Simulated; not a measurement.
# InAs: Re on a In site, part 3 of 4

Aim: put Re on a In site into a supercell of InAs, relax it, and see where its spin, its levels and any extra charge sit.

DFT PBE, scalar-relativistic, plane waves, PAW. The steps go on from the part before.

**4. The neutral defect**

The COD entry's cell or inner coordinates are ideal or old and differ from later refinements, so a difference from it is no clean test against experiment.

Contents of input.yaml:

```yaml
crystal:
  lattice:
    - [0.0, 9.054, 9.054]
    - [9.054, 0.0, 9.054]
    - [9.054, 9.054, 0.0]
  atoms:
    - { symbol: Re, position: [-4.8422e-06, 0.0001037369, -5.63136e-05], spin: 0.62 }
    - { symbol: In, position: [-0.0015922079, -0.001553425, 0.334448814] }
    - { symbol: In, position: [-0.0015687631, -0.0015480651, 0.6686699981] }
    - { symbol: In, position: [-0.0015160846, 0.3346969122, -0.0015662506] }
    - { symbol: In, position: [9.7813e-06, 0.333224305, 0.3334890931] }
    - { symbol: In, position: [-0.0015107718, 0.3346852953, 0.6686127606] }
    - { symbol: In, position: [-0.0014997858, 0.6685375116, -0.0015314095] }
    - { symbol: In, position: [-0.0015619744, 0.6686456316, 0.3344310822] }
    - { symbol: In, position: [-0.0012367575, 0.6672734731, 0.6669716435] }
    - { symbol: In, position: [0.3345960602, -0.0015077253, -0.0015718602] }
    - { symbol: In, position: [0.3331713754, 9.74526e-05, 0.3334592405] }
    - { symbol: In, position: [0.3346234007, -0.0013689273, 0.6685173931] }
    - { symbol: In, position: [0.3333870524, 0.3333008883, 4.18715e-05] }
    - { symbol: In, position: [0.3332685868, 0.3334947879, 0.3332217447] }
    - { symbol: In, position: [0.3349228457, 0.3350177582, 0.6651236583] }
    - { symbol: In, position: [0.3346661017, 0.6687229067, -0.0017595489] }
    - { symbol: In, position: [0.3349327993, 0.6651099793, 0.3348960562] }
    - { symbol: In, position: [0.3349088635, 0.6651507225, 0.6650913071] }
    - { symbol: In, position: [0.6685254443, -0.0015045472, -0.0014350085] }
    - { symbol: In, position: [0.6685099235, -0.0013705745, 0.3344521369] }
    - { symbol: In, position: [0.6671980977, -0.0010967062, 0.6669849274] }
    - { symbol: In, position: [0.668526769, 0.3348433254, -0.001643364] }
    - { symbol: In, position: [0.6651034546, 0.3350367379, 0.3348602776] }
    - { symbol: In, position: [0.6651246251, 0.3349343994, 0.6651439979] }
    - { symbol: In, position: [0.6670811933, 0.6672330021, -0.0012422771] }
    - { symbol: In, position: [0.6650985939, 0.6651326726, 0.3349089383] }
    - { symbol: In, position: [0.6671268634, 0.6671811075, 0.6669559147] }
    - { symbol: As, position: [0.075577185, 0.0756871358, 0.0754240382], spin: 0.2 }
    - { symbol: As, position: [0.082582006, 0.0826276343, 0.4173937069] }
    - { symbol: As, position: [0.0756095247, 0.0756699889, 0.7732871251], spin: 0.2 }
    - { symbol: As, position: [0.0827700278, 0.4172541973, 0.0828452533] }
    - { symbol: As, position: [0.082675973, 0.4173588577, 0.4173081631] }
    - { symbol: As, position: [0.085143542, 0.4165783564, 0.7492514137] }
    - { symbol: As, position: [0.0756248629, 0.7734644178, 0.075426316], spin: 0.2 }
    - { symbol: As, position: [0.0851759049, 0.7492589503, 0.4162812221] }
    - { symbol: As, position: [0.085146556, 0.7492638135, 0.7492839891] }
    - { symbol: As, position: [0.4172520909, 0.0826961619, 0.0828358786] }
    - { symbol: As, position: [0.4172232675, 0.0828920576, 0.4172355771] }
    - { symbol: As, position: [0.4164894663, 0.0852393635, 0.7492414419] }
    - { symbol: As, position: [0.4172620713, 0.4174476448, 0.0826217758] }
    - { symbol: As, position: [0.4164233486, 0.4164352314, 0.4164451444] }
    - { symbol: As, position: [0.4164537205, 0.4164911207, 0.7507781043] }
    - { symbol: As, position: [0.416387783, 0.7493044319, 0.0851241518] }
    - { symbol: As, position: [0.4164158506, 0.7507805815, 0.4164072507] }
    - { symbol: As, position: [0.4164298568, 0.7494360188, 0.7490594624] }
    - { symbol: As, position: [0.7733305985, 0.0757905538, 0.0754636473], spin: 0.2 }
    - { symbol: As, position: [0.7492213735, 0.0852657526, 0.4163091975] }
    - { symbol: As, position: [0.7492335238, 0.0851831264, 0.7493658351] }
    - { symbol: As, position: [0.749289821, 0.4165341851, 0.0850914229] }
    - { symbol: As, position: [0.7507265678, 0.4164628641, 0.4164692938] }
    - { symbol: As, position: [0.749298494, 0.4165064703, 0.7491765479] }
    - { symbol: As, position: [0.7493112818, 0.7493029765, 0.0851303546] }
    - { symbol: As, position: [0.7492313126, 0.7494211312, 0.4162482169] }
    - { symbol: As, position: [0.7499868905, 0.7501071025, 0.7499757997] }
magnetization:
  spin_polarized: true
basis:
  ecutwfc: 420
  fft_grid_basis: typed
kpoints:
  mp_grid: { grid: [1, 1, 1] }
hamiltonian:
  xc: pbe
  pseudopotentials: { kind: paw }
scf:
  occupations: { method: gaussian, width: 0.05 }
output:
  forces: true
  stress: false
  eigenvalues: true
  bader: true
  write_density: true
  volumetric_format: npy
  populations: true
```

Command:

```console
> dft run input.yaml --threads 8 --pin off --max-ram 16384MiB --backend cpu --events-out ev --progress --plain --runs-dir out
```

The log of the run (excerpt; [...] marks lines left out):

```text
Warning: RAYON_NUM_THREADS=8 ignored (pool sized by the plan → 8); use --threads N
[...]
Pseudopotentials: kind: paw
Pseudopotential: Re, paw, valence charge 15, recommended cutoff 420 eV (normal), Re.paw
Pseudopotential: In, paw, valence charge 13, recommended cutoff 420 eV (normal), In.paw
Pseudopotential: As, paw, valence charge 15, recommended cutoff 420 eV (normal), As.paw
Functional definition: PBE
[...]
Crystal: 54 atoms, lattice volume = 1484.402 Å³
[...]
    43     As     -0.8090     0.0026     0.0001
    44     As     -0.7887     0.0025     0.0425
    45     As     -0.6113     0.0003     0.0514
    46     As     -0.7887     0.0025     0.0426
    47     As     -0.7887     0.0025     0.0426
    48     As     -0.7888     0.0025     0.0424
    49     As     -0.8090     0.0026     0.0001
    50     As     -0.7887     0.0025     0.0424
    51     As     -0.7887     0.0025     0.0424
    52     As     -0.7888     0.0025     0.0425
    53     As     -0.8078     0.0026    -0.0045
  estimated error of the sums over rays = 5.8e-4 e
```

It took 2 min on 8 threads of Intel Xeon Platinum 8488C (Sapphire Rapids), shared host; peak memory 4 GiB.

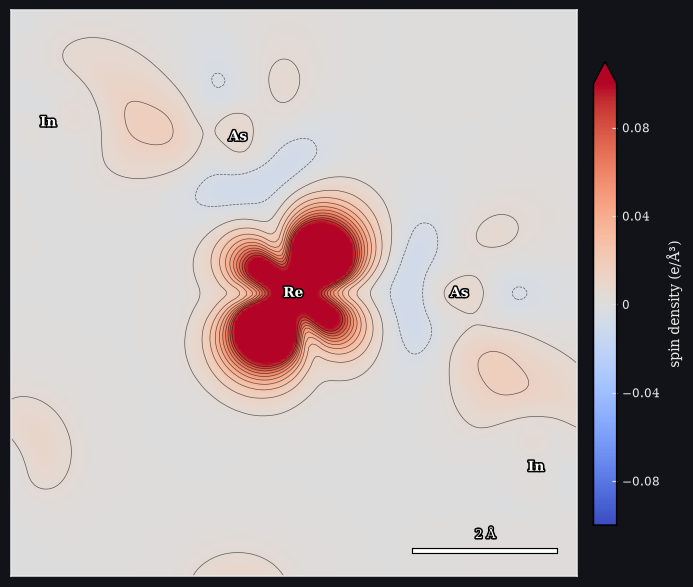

Spin density (up less down): a map on a plane through the defect site (centre) and two of its neighbours.

What does the spin density show?

- The supercell carries 2.0 μB.
- The unpaired spin is partly localised: about 55 % lies on the atoms within 3.2 Å of the site, which are 10 % of all atoms; the largest shares are on the Re atom at the site (40 %).

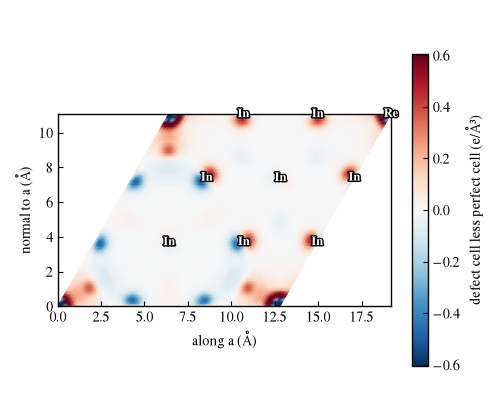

Density of the defect cell less that of the perfect one in a lattice plane of the grid's cell (edges 12.80 and 12.80 Å, at 0.000 of the third edge), which holds Re and In; moved atoms show as pairs of gain and loss.

**5. Energy-resolved densities of the defect cell**

Contents of input.yaml:

```yaml
crystal:
  lattice:
    - [0.0, 9.054, 9.054]
    - [9.054, 0.0, 9.054]
    - [9.054, 9.054, 0.0]
  atoms:
    - { symbol: Re, position: [-4.8422e-06, 0.0001037369, -5.63136e-05], spin: 0.62 }
    - { symbol: In, position: [-0.0015922079, -0.001553425, 0.334448814], spin: 0.01 }
    - { symbol: In, position: [-0.0015687631, -0.0015480651, 0.6686699981], spin: 0.01 }
    - { symbol: In, position: [-0.0015160846, 0.3346969122, -0.0015662506], spin: 0.01 }
    - { symbol: In, position: [9.7813e-06, 0.333224305, 0.3334890931] }
    - { symbol: In, position: [-0.0015107718, 0.3346852953, 0.6686127606], spin: 0.01 }
    - { symbol: In, position: [-0.0014997858, 0.6685375116, -0.0015314095], spin: 0.01 }
    - { symbol: In, position: [-0.0015619744, 0.6686456316, 0.3344310822], spin: 0.01 }
    - { symbol: In, position: [-0.0012367575, 0.6672734731, 0.6669716435] }
    - { symbol: In, position: [0.3345960602, -0.0015077253, -0.0015718602], spin: 0.01 }
    - { symbol: In, position: [0.3331713754, 9.74526e-05, 0.3334592405] }
    - { symbol: In, position: [0.3346234007, -0.0013689273, 0.6685173931], spin: 0.01 }
    - { symbol: In, position: [0.3333870524, 0.3333008883, 4.18715e-05] }
    - { symbol: In, position: [0.3332685868, 0.3334947879, 0.3332217447] }
    - { symbol: In, position: [0.3349228457, 0.3350177582, 0.6651236583] }
    - { symbol: In, position: [0.3346661017, 0.6687229067, -0.0017595489], spin: 0.01 }
    - { symbol: In, position: [0.3349327993, 0.6651099793, 0.3348960562] }
    - { symbol: In, position: [0.3349088635, 0.6651507225, 0.6650913071] }
    - { symbol: In, position: [0.6685254443, -0.0015045472, -0.0014350085], spin: 0.01 }
    - { symbol: In, position: [0.6685099235, -0.0013705745, 0.3344521369], spin: 0.01 }
    - { symbol: In, position: [0.6671980977, -0.0010967062, 0.6669849274] }
    - { symbol: In, position: [0.668526769, 0.3348433254, -0.001643364], spin: 0.01 }
    - { symbol: In, position: [0.6651034546, 0.3350367379, 0.3348602776] }
    - { symbol: In, position: [0.6651246251, 0.3349343994, 0.6651439979] }
    - { symbol: In, position: [0.6670811933, 0.6672330021, -0.0012422771] }
    - { symbol: In, position: [0.6650985939, 0.6651326726, 0.3349089383] }
    - { symbol: In, position: [0.6671268634, 0.6671811075, 0.6669559147] }
    - { symbol: As, position: [0.075577185, 0.0756871358, 0.0754240382], spin: 0.01 }
    - { symbol: As, position: [0.082582006, 0.0826276343, 0.4173937069] }
    - { symbol: As, position: [0.0756095247, 0.0756699889, 0.7732871251], spin: 0.01 }
    - { symbol: As, position: [0.0827700278, 0.4172541973, 0.0828452533] }
    - { symbol: As, position: [0.082675973, 0.4173588577, 0.4173081631] }
    - { symbol: As, position: [0.085143542, 0.4165783564, 0.7492514137], spin: 0.02 }
    - { symbol: As, position: [0.0756248629, 0.7734644178, 0.075426316], spin: 0.01 }
    - { symbol: As, position: [0.0851759049, 0.7492589503, 0.4162812221], spin: 0.02 }
    - { symbol: As, position: [0.085146556, 0.7492638135, 0.7492839891], spin: 0.02 }
    - { symbol: As, position: [0.4172520909, 0.0826961619, 0.0828358786] }
    - { symbol: As, position: [0.4172232675, 0.0828920576, 0.4172355771] }
    - { symbol: As, position: [0.4164894663, 0.0852393635, 0.7492414419], spin: 0.02 }
    - { symbol: As, position: [0.4172620713, 0.4174476448, 0.0826217758] }
    - { symbol: As, position: [0.4164233486, 0.4164352314, 0.4164451444] }
    - { symbol: As, position: [0.4164537205, 0.4164911207, 0.7507781043] }
    - { symbol: As, position: [0.416387783, 0.7493044319, 0.0851241518], spin: 0.02 }
    - { symbol: As, position: [0.4164158506, 0.7507805815, 0.4164072507] }
    - { symbol: As, position: [0.4164298568, 0.7494360188, 0.7490594624], spin: 0.02 }
    - { symbol: As, position: [0.7733305985, 0.0757905538, 0.0754636473], spin: 0.01 }
    - { symbol: As, position: [0.7492213735, 0.0852657526, 0.4163091975], spin: 0.02 }
    - { symbol: As, position: [0.7492335238, 0.0851831264, 0.7493658351], spin: 0.02 }
    - { symbol: As, position: [0.749289821, 0.4165341851, 0.0850914229], spin: 0.02 }
    - { symbol: As, position: [0.7507265678, 0.4164628641, 0.4164692938] }
    - { symbol: As, position: [0.749298494, 0.4165064703, 0.7491765479], spin: 0.02 }
    - { symbol: As, position: [0.7493112818, 0.7493029765, 0.0851303546], spin: 0.02 }
    - { symbol: As, position: [0.7492313126, 0.7494211312, 0.4162482169], spin: 0.02 }
    - { symbol: As, position: [0.7499868905, 0.7501071025, 0.7499757997] }
magnetization:
  spin_polarized: true
basis:
  ecutwfc: 420
  fft_grid_basis: typed
kpoints:
  mp_grid: { grid: [1, 1, 1] }
hamiltonian:
  xc: pbe
  pseudopotentials: { kind: paw }
scf:
  occupations: { method: gaussian, width: 0.05 }
  n_extra_bands: 20
output:
  forces: true
  stress: false
  eigenvalues: true
  bader: false
  write_density: false
  volumetric_format: npy
  populations: true
  band_densities:
    - { e_range: [-0.72, -0.11] }
    - { e_range: [0.12, 0.73] }
    - { e_range: [0.1, 0.16] }
    - { e_range: [-0.22, -0.09] }
    - { e_range: [-0.87, -0.71] }
    - { e_range: [0.94, 1.5] }
  dos:
    e_range: [-30, 8]
    de: 0.02
    method: { smearing: { sigma: 0.03, scheme: gaussian } }
    projected: { site_lists: { As: [As], In: [In], Re: [Re] } }
checkpoint:
  read: start.run
  write: ck
  compress: false
  write_wavefunctions: false
  write_every: 100000
```

Command:

```console
> dft run input.yaml --threads 8 --pin off --max-ram 16384MiB --backend cpu --events-out ev --progress --plain --runs-dir out
```

The log of the run (excerpt; [...] marks lines left out):

```text
Warning: the band count 399 (scf.n_extra_bands) hosts the net moment |M| = 1.0200 μB (N_el = 758) but caps the reachable moment at 2·n_bands − N_el = 40.0000 μB, below the 456 bands that the automatic rule leaves for it — a moment growing past the seed, or the majority channel's smearing [...]
Warning: checkpoint.read: spin seed differs: saved bda8c7061349…, current ee50469867f1…; the loaded state replaces the seed-built initial guess (but the starting_ns of a DFT+U solve that opens without the state's occupation matrices), so the run may converge into the producing seed's [...]
Warning: RAYON_NUM_THREADS=8 ignored (pool sized by the plan → 8); use --threads N
[...]
    49     As     15.3209     0.0004
    50     As     15.3034     0.0436
    51     As     15.3034     0.0436
    52     As     15.3034     0.0436
    53     As     15.3231    -0.0039
  spilling = 0.001413 (of n_electrons = 758.000000)
--- Band densities, each state counted as filled ---
  window                                       electrons  max residual (eV)  cut levels
  e_range: [-0.72, -0.11]            6.000000 + 4.000000             3.2e-6           0
  e_range: [0.12, 0.73]              0.000000 + 2.000000             3.7e-6           0
  e_range: [0.1, 0.16]               0.000000 + 2.000000             3.7e-6           0
  e_range: [-0.22, -0.09]            6.000000 + 4.000000             3.2e-6           0
  e_range: [-0.87, -0.71]          11.000000 + 11.000000             7.7e-6           0
  e_range: [0.94, 1.5]             11.000000 + 11.000000             3.2e-6           0
```

Wall time 34 s (8 threads of Intel Xeon Platinum 8488C (Sapphire Rapids), shared host); peak memory 5.5 GiB.

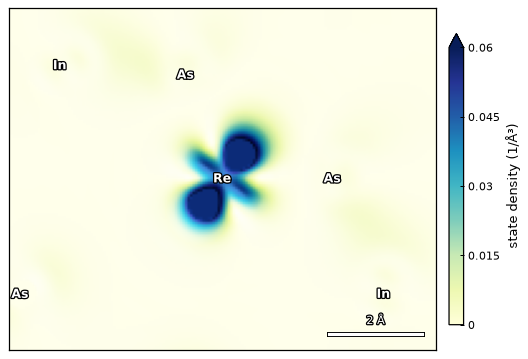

Density of the Kohn–Sham states between +0.10 and +0.16 eV from the Fermi level, scaled to one electron: a map on a plane through the defect site (centre) and two of its neighbours.

Describe this state.

- The state is partly localised: about 50 % lies on the atoms within 3.2 Å of the site, which are 10 % of all atoms; the largest shares are on the Re atom at the site (30 %).
- Its character is Re 5d (35 %), As 4p (35 %) and In 5p (20 %).
- The window holds 2 spin-orbitals, empty, all of one spin.
- The perfect supercell's gap is 0.0 eV at this level.

(Continued in part 4 of 4.)
